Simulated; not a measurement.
# Match the bands to the compounds

GaN and GaP in one structure type (P6₃mc), both computed with r²SCAN. They differ in one element alone, N and P, which stand in one column of the periodic table. Each panel has its zero at its own valence-band top.

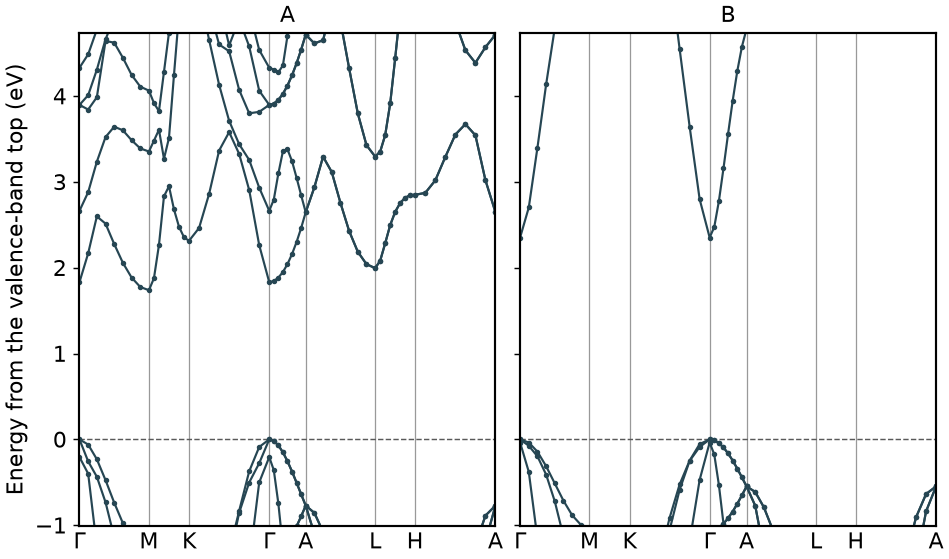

**Which panel shows which compound? The gap falls down the column in these runs.**

A is GaP and B is GaN.

| compound | a (Å) | gap on the path (eV) | kind | valence top | conduction bottom |
| --- | --- | --- | --- | --- | --- |
| GaN | 3.18 | 2.35 | direct | Γ | Γ |
| GaP | 3.80 | 1.74 | indirect | Γ | M |

GaN is direct and GaP is indirect.

Run times and hardware (r2SCAN, 4 atoms, k-mesh 9×9×4), on shared hosts:

| run | formula | cutoff | dense mesh | hardware | wall time |
| --- | --- | --- | --- | --- | --- |
| SCF, dense-mesh levels and bands, from a saved state | GaN | 600 eV | 18×18×8 | 4 threads of Intel Xeon at 2.50GHz (Skylake/Cascade Lake) | 30 s |
| SCF | GaP | 500 eV | – | 2 threads of Arm Neoverse V2 | 7.6 s |
| SCF, dense-mesh levels and bands, from a saved state | GaP | 500 eV | 18×18×8 | 2 threads of Arm Neoverse V2 | 35 s |

Each time is that of one step. Some steps read the files of earlier runs, which need not all be listed here.
